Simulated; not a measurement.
**Single-point calculation, with input and output: C₂H₃BO**

- system: C₂H₃BO
- method: RHF-CCSD(T), frozen core/def2-TZVPP

The geometry comes from this level: PBE0-D4/def2-TZVP.

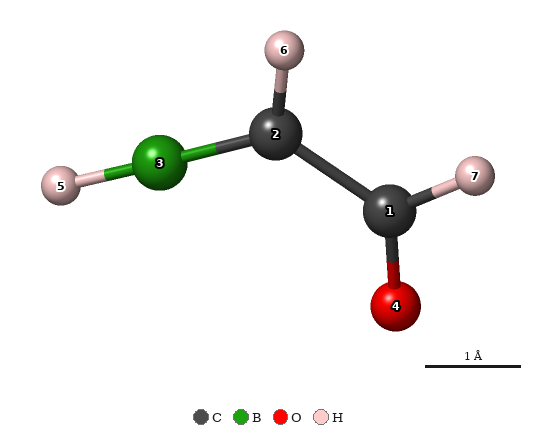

The structure as given in the input (ball-and-stick view, seen at a tilt; atoms are numbered from 1 in the order of the input).

The input
```yaml
crystal:
  periodic: [false, false, false]
  atoms:
    - {symbol: C, position_ang: [0.895957, -0.480268, -0.349811]}
    - {symbol: C, position_ang: [-0.034693, 0.376300, 0.382049]}
    - {symbol: B, position_ang: [-1.405321, 0.369145, 0.153138]}
    - {symbol: O, position_ang: [0.588434, -1.270395, -1.213047]}
    - {symbol: H, position_ang: [-2.565686, 0.377218, -0.026161]}
    - {symbol: H, position_ang: [0.385549, 1.040743, 1.134241]}
    - {symbol: H, position_ang: [1.959141, -0.361949, -0.056437]}
basis:
  gaussian: {orbitals: def2-TZVPP}
correlation: {method: ccsd_t}
```

Command:
```bash
dft run in.yaml --threads 2 --pin off --events-out ev --progress --plain --max-ram 4352MiB
```

The program's output
```
Functional definition: HF
  name "HF"
  cite "Fock, Z. Phys. 61, 126 (1930) doi:10.1007/BF01340294"
  parent pbe
  exchange = exact_x
  correlation = 0
1015 factors; integrals over basis functions are off by at most 1.1e-3 eV
mean field evaluation 1: about -4812.7190 eV, gradient 4.2e1 eV
mean field evaluation 2: about -4812.7214 eV, gradient 4.2e1 eV
mean field evaluation 4: about -4816.9658 eV, gradient 4.8e0 eV
mean field evaluation 8: about -4817.0930 eV, gradient 3.2e-1 eV
mean field evaluation 16: about -4816.9635 eV, gradient 4.8e0 eV
mean field -4817.09396112 eV, -177.0249379276 hartree, gradient 5.0e-6 eV, S^2 0.000000; 0 other end points of the search recorded, 0 dependent functions left out
4 core orbitals not correlated: weight in the atoms' cores, before any rotation towards them, 1.000 or more for the frozen orbitals, at most 0.000 for the correlated occupied ones
reference -4817.09396112 eV, -177.0249379276 hartree; 10, 10 occupied and 152, 152 virtual orbitals, 1015 factors
second order -17.09805525 eV of doubles, -0.00000000 eV of singles
cycle   1  -17.07645515 eV  change    2.2e-2 eV  update   1.1e-1
cycle   2  -17.56338306 eV  change   -4.9e-1 eV  update   3.6e-2
cycle   3  -17.69992776 eV  change   -1.4e-1 eV  update   2.1e-2
cycle   4  -17.68735214 eV  change    1.3e-2 eV  update   6.0e-3
cycle   5  -17.68448300 eV  change    2.9e-3 eV  update   3.2e-3
cycle   6  -17.68609089 eV  change   -1.6e-3 eV  update   1.2e-3
cycle   7  -17.68594222 eV  change    1.5e-4 eV  update   6.1e-4
cycle   8  -17.68581331 eV  change    1.3e-4 eV  update   2.4e-4
cycle   9  -17.68594387 eV  change   -1.3e-4 eV  update   1.3e-4
cycle  10  -17.68598361 eV  change   -4.0e-5 eV  update   5.4e-5
cycle  11  -17.68593843 eV  change    4.5e-5 eV  update   2.8e-5
cycle  12  -17.68595661 eV  change   -1.8e-5 eV  update   1.5e-5
```

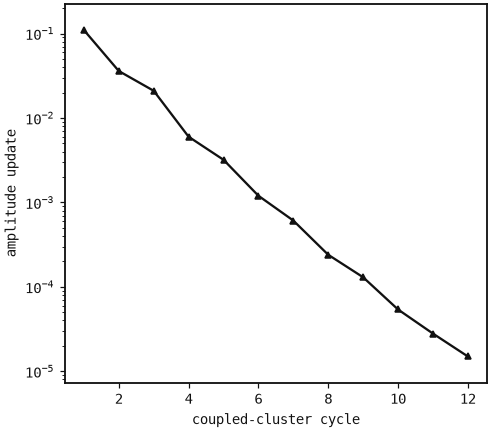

Convergence of the coupled-cluster equations: amplitude update against the coupled-cluster cycle. The residual falls at every step.

```
perturbative correction -0.82244720 eV, -0.0302243771 hartree
Total energy: -4835.60236493 eV, -177.7051092220 hartree
```

Summary

```json
{"quantity": "outcome", "value": "converged"}
{"quantity": "total energy", "value": "−4835.6024 eV"}
{"quantity": "mean-field energy", "value": "−4817.0940 eV"}
{"quantity": "CCSD correlation", "value": "−17.6860 eV"}
{"quantity": "(T) correction", "value": "−0.8224 eV"}
{"quantity": "T1 diagnostic", "value": "0.017"}
{"quantity": "SCF solution under orbital rotations", "value": "stable"}
{"quantity": "hardware", "value": "2 threads of Arm Neoverse V2, 23 GiB of memory available, shared host"}
{"quantity": "wall time", "value": "27 s (CPU time 52 s)"}
{"quantity": "peak memory", "value": "1.4 GiB"}
```
